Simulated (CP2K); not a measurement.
# HF/def2-SVP run of C4H4O (SMILES c1ccoc1)

Aim: the energy change on altering one bond length of C4H4O at HF/def2-SVP, from 2 runs. 

The calculation is run with CP2K 2026.2.

**Measured values to compare with.**

NIST CCCBDB quotes, for the gas: dipole moment 0.66 D.

How close the calculation comes is told below.

**1. The molecule**

The species is C4H4O (9 atoms), meant as a singlet with charge 0. SMILES: `c1ccoc1`. Geometry: relaxed at PBE0-D4/def2-TZVP.

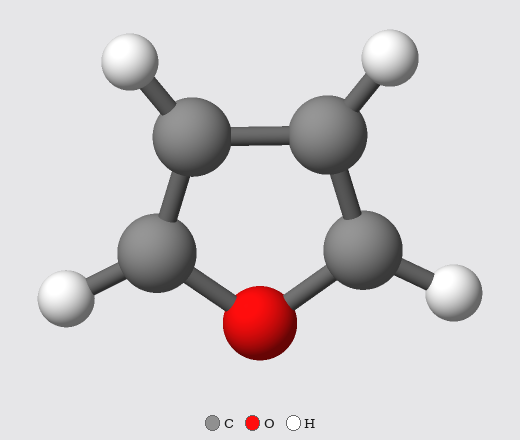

The structure, seen from a chosen angle (carbon grey, oxygen red, hydrogen white).

**2. A single-point energy at HF/def2-SVP**

The input, job.inp:

```
&GLOBAL
 PROJECT_NAME job
 RUN_TYPE ENERGY
 PRINT_LEVEL MEDIUM
&END GLOBAL
&FORCE_EVAL
 METHOD Quickstep
 &DFT
  BASIS_SET_FILE_NAME ./def2_svp.basis
  POTENTIAL_FILE_NAME POTENTIAL
  &QS
   METHOD GAPW
   EPS_DEFAULT 1.0E-10
  &END QS
  &MGRID
   CUTOFF 280
   REL_CUTOFF 50
   NGRIDS 4
  &END MGRID
  # no periodic images
  &POISSON
   PERIODIC NONE
   POISSON_SOLVER MULTIPOLE
  &END POISSON
  # SCF settings
  &SCF
   SCF_GUESS ATOMIC
   EPS_SCF 1.0E-07
   MAX_SCF 80
   ADDED_MOS 3
   &DIAGONALIZATION
    ALGORITHM STANDARD
   &END DIAGONALIZATION
   &MIXING
    METHOD DIRECT_P_MIXING
    ALPHA 0.4
   &END MIXING
  &END SCF
  &XC
   &XC_FUNCTIONAL NONE
   &END XC_FUNCTIONAL
   &HF
    FRACTION 1
    &SCREENING
     EPS_SCHWARZ 1.0E-10
    &END SCREENING
    &MEMORY
     MAX_MEMORY 1050
    &END MEMORY
   &END HF
  &END XC
  &PRINT
   &MOMENTS
    PERIODIC F
    REFERENCE COM
    MAX_MOMENT 1
   &END MOMENTS
   &MO ON
    ENERGIES T
    OCCUPATION_NUMBERS T
    NDIGITS 6
    &EACH
     QS_SCF 0
    &END EACH
    ADD_LAST NUMERIC
   &END MO
   &LOWDIN ON
   &END LOWDIN
   &HIRSHFELD OFF
   &END HIRSHFELD
   &MO_MOLDEN ON
    NDIGITS 8
   &END MO_MOLDEN
  &END PRINT
 &END DFT
 &SUBSYS
  # box in angstrom
  &CELL
   ABC 10.2 11.3 9.4
   PERIODIC NONE
  &END CELL
  &COORD
   C      0.281100     0.977400    -0.084000
   C      0.817600    -0.248800    -0.579600
   C     -0.000500    -1.224800    -0.122600
   O     -1.001000    -0.697400     0.616400
   C     -0.817300     0.641100     0.630900
   H      0.663600     1.973100    -0.240900
   H      1.694300    -0.382300    -1.192800
   H     -0.006600    -2.296600    -0.230700
   H     -1.542600     1.212000     1.186300
  &END COORD
  &TOPOLOGY
   &CENTER_COORDINATES
   &END CENTER_COORDINATES
  &END TOPOLOGY
  &KIND C
   BASIS_SET def2-SVP
   POTENTIAL ALL
   LEBEDEV_GRID 194
   RADIAL_GRID 100
  &END KIND
  &KIND O
   BASIS_SET def2-SVP
   POTENTIAL ALL
   LEBEDEV_GRID 194
   RADIAL_GRID 100
  &END KIND
  &KIND H
   BASIS_SET def2-SVP
   POTENTIAL ALL
   LEBEDEV_GRID 194
   RADIAL_GRID 100
  &END KIND
 &END SUBSYS
&END FORCE_EVAL
```

On the command line:

```
$ OMP_NUM_THREADS=1 cp2k.psmp job.inp > job.out
```

The log of the run:

```text
CP2K| version string:                                       CP2K version 2026.2
[...]
 GLOBAL| Method name                                                        CP2K
[...]
 GLOBAL| Run type                                                         ENERGY
[...]
 DFT| Spin restricted Kohn-Sham (RKS) calculation                            RKS
 DFT| Multiplicity                                                             1
[...]
 DFT| Charge                                                                   0
[...]
 QS| Method:                                                                GAPW
[...]
 QS| Density cutoff [a.u.]:                                                140.0
[...]
 QS| Relative density cutoff [a.u.]:                                        25.0
[...]
                             - Atoms:                                          9
[...]
                             - Spherical basis functions:                     90
[...]
 Number of electrons:                                                         36
[...]
     1 P_Mix/Diag. 0.40E+00    2.4     0.32708564      -230.7168255603 -2.31E+02
[...]
    18 DIIS/Diag.  0.16E-06    0.4     0.00000004      -228.4536344218 -8.53E-14
  *** SCF run converged in    18 steps ***
[...]
  Overlap energy of the core charge distribution:               0.00001166849972
  Self energy of the core charge distribution:               -195.00300253955095
  Core Hamiltonian energy:                                    -33.78373652779623
  Hartree energy:                                              71.00125018462967
  Exchange-correlation energy:                                  0.00000000000000
  Hartree-Fock Exchange energy:                               -30.35887717438451
[...]
                     Mulliken Population Analysis
 #  Atom  Element  Kind  Atomic population                           Net charge
       1     C        1          6.113958                             -0.113958
       2     C        1          6.113626                             -0.113626
       3     C        1          5.792256                              0.207744
       4     O        2          8.411662                             -0.411662
       5     C        1          5.792144                              0.207856
       6     H        3          0.948530                              0.051470
       7     H        3          0.947564                              0.052436
       8     H        3          0.940431                              0.059569
       9     H        3          0.939829                              0.060171
 # Total charge                             36.000000                 -0.000000
[...]
  Dipole moment [Debye]
    X=  0.5680383E+00 Y=  0.3881702E+00 Z= -0.3471248E+00  Total=      0.7706097
 ENERGY| Total FORCE_EVAL ( QS ) energy [hartree]           -228.453634421752071
[...]
```

Wall time 10 s (1 thread of Arm Neoverse V2, shared host); peak memory 0.57 GiB.

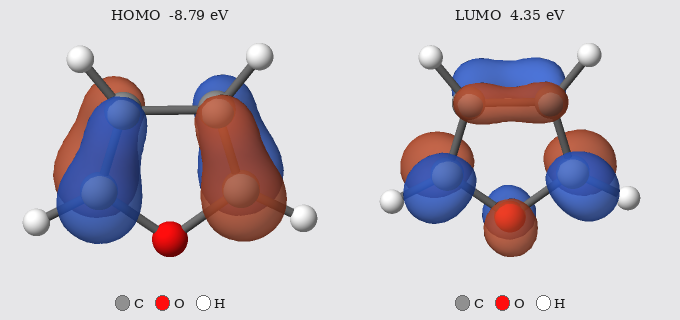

Frontier orbitals of this run, surfaces at ±0.2 Å^-3/2.

**3. The distorted shape**

The input, job.inp:

```
&GLOBAL
   PROJECT job
   RUN_TYPE ENERGY
   PRINT_LEVEL MEDIUM
&END

&FORCE_EVAL
   METHOD QS
   &DFT
      BASIS_SET_FILE_NAME ./def2_svp.basis
      POTENTIAL_FILE_NAME POTENTIAL
      CHARGE 0
      MULTIPLICITY 1
      &QS
         METHOD GAPW
         EPS_DEFAULT 1.0E-10
      &END
      &MGRID
         CUTOFF 280
         REL_CUTOFF 50
         NGRIDS 4
      &END
      &POISSON
         PERIODIC NONE
         POISSON_SOLVER MULTIPOLE
      &END
      &SCF
         SCF_GUESS ATOMIC
         EPS_SCF 1.0E-06
         MAX_SCF 40
         &OT ON
            MINIMIZER DIIS
            PRECONDITIONER FULL_ALL
         &END
         &OUTER_SCF
            EPS_SCF 1.0E-06
            MAX_SCF 10
         &END
      &END
      &XC
         &XC_FUNCTIONAL NONE
         &END
         &HF
            FRACTION 1
            &SCREENING
               EPS_SCHWARZ 1.0E-10
               SCREEN_ON_INITIAL_P F
            &END
            &INTERACTION_POTENTIAL
               POTENTIAL_TYPE COULOMB
            &END
            &MEMORY
               MAX_MEMORY 1050
            &END
         &END
      &END
      &PRINT
         &MOMENTS
            PERIODIC F
            REFERENCE COM
            MAX_MOMENT 1
         &END
         &MO_CUBES
            NLUMO 3
            NHOMO -1
            WRITE_CUBE F
         &END
         &LOWDIN ON
         &END
         &HIRSHFELD OFF
         &END
      &END
   &END
   &SUBSYS
      &CELL
         ABC [angstrom] 10.6 11.3 9.7
         PERIODIC NONE
      &END
      &COORD
         C      0.643772     0.691933    -0.361717
         C      1.180272    -0.534267    -0.857317
         C      0.362172    -1.510267    -0.400317
         O     -0.638328    -0.982867     0.338683
         C     -0.454628     0.355633     0.353183
         H      1.026272     1.687633    -0.518617
         H      2.056972    -0.667767    -1.470517
         H      0.356072    -2.582067    -0.508417
         H     -1.542600     1.212000     1.186300
      &END
      &TOPOLOGY
         &CENTER_COORDINATES
         &END
      &END
      &KIND C
         BASIS_SET def2-SVP
         POTENTIAL ALL
         LEBEDEV_GRID 194
         RADIAL_GRID 100
      &END
      &KIND O
         BASIS_SET def2-SVP
         POTENTIAL ALL
         LEBEDEV_GRID 194
         RADIAL_GRID 100
      &END
      &KIND H
         BASIS_SET def2-SVP
         POTENTIAL ALL
         LEBEDEV_GRID 194
         RADIAL_GRID 100
      &END
   &END
&END
```

On the command line:

```
$ OMP_NUM_THREADS=1 cp2k.psmp -i job.inp > job.out 2>&1
```

The log of the run:

```text
CP2K| version string:                                       CP2K version 2026.2
[...]
 GLOBAL| Method name                                                        CP2K
[...]
 GLOBAL| Run type                                                         ENERGY
[...]
 DFT| Spin restricted Kohn-Sham (RKS) calculation                            RKS
 DFT| Multiplicity                                                             1
[...]
 DFT| Charge                                                                   0
[...]
 QS| Method:                                                                GAPW
[...]
 QS| Density cutoff [a.u.]:                                                140.0
[...]
 QS| Relative density cutoff [a.u.]:                                        25.0
[...]
                             - Atoms:                                          9
[...]
                             - Spherical basis functions:                     90
[...]
 Number of electrons:                                                         36
[...]
     1 OT DIIS     0.15E+00    2.3     0.27497498      -214.7090889564 -2.15E+02
[...]
    31 OT DIIS     0.15E+00    0.4     0.00000096      -228.3597464556 -2.64E-09
  *** SCF run converged in    31 steps ***
[...]
  Overlap energy of the core charge distribution:               0.00001045011111
  Self energy of the core charge distribution:               -195.00300253955095
  Core Hamiltonian energy:                                    -34.14141414123664
  Hartree energy:                                              71.31870087465667
  Exchange-correlation energy:                                  0.00000000000000
  Hartree-Fock Exchange energy:                               -30.19497990629064
[...]
                     Mulliken Population Analysis
 #  Atom  Element  Kind  Atomic population                           Net charge
       1     C        1          6.143910                             -0.143910
       2     C        1          6.110024                             -0.110024
       3     C        1          5.797882                              0.202118
       4     O        2          8.395934                             -0.395934
       5     C        1          5.868461                              0.131539
       6     H        3          0.943908                              0.056092
       7     H        3          0.943771                              0.056229
       8     H        3          0.936209                              0.063791
       9     H        3          0.859901                              0.140099
 # Total charge                             36.000000                 -0.000000
[...]
  Dipole moment [Debye]
    X=  0.6963743E+00 Y=  0.2643254E+00 Z= -0.4490246E+00  Total=      0.8697288
[...]
 WARNING : did not converge in ot_eigensolver
 number of iterations          299  exceeded maximum
 current gradient / target gradient   1.4325073142547451E-004  /    1.0000000000000001E-005
[...]
 HOMO - LUMO gap [eV] :   12.163541
 ENERGY| Total FORCE_EVAL ( QS ) energy [hartree]           -228.359746455627032
[...]
```

Run time: 17 s. Hardware: 1 thread of Arm Neoverse V2, shared host; peak memory 0.58 GiB.

**4. What came out**

At HF/def2-SVP:

| quantity | value |
| --- | --- |
| first shape: total energy | -228.45363 Eh |
| first shape: dipole moment | 0.77 D |
| first shape: HOMO energy | -8.79 eV |
| first shape: LUMO energy | 4.35 eV |
| first shape: HOMO–LUMO gap | 13.14 eV |
| distorted shape: total energy | -228.35975 Eh |
| distorted shape: dipole moment | 0.87 D |
| distorted shape: HOMO energy | -8.90 eV |
| distorted shape: LUMO energy | 3.26 eV |
| distorted shape: HOMO–LUMO gap | 12.16 eV |
| energy change with the C5–H9 bond stretched from 1.077 to 1.616 Å | 2.555 eV |

With the C5–H9 bond stretched from 1.077 to 1.616 Å the energy rises by 2.55 eV (247 kJ/mol). The first shape isn't relaxed at this level, so the change isn't measured from a minimum. The measured dipole moment is 0.66 D (NIST CCCBDB); the computed value is 0.11 D (17 %) too high.
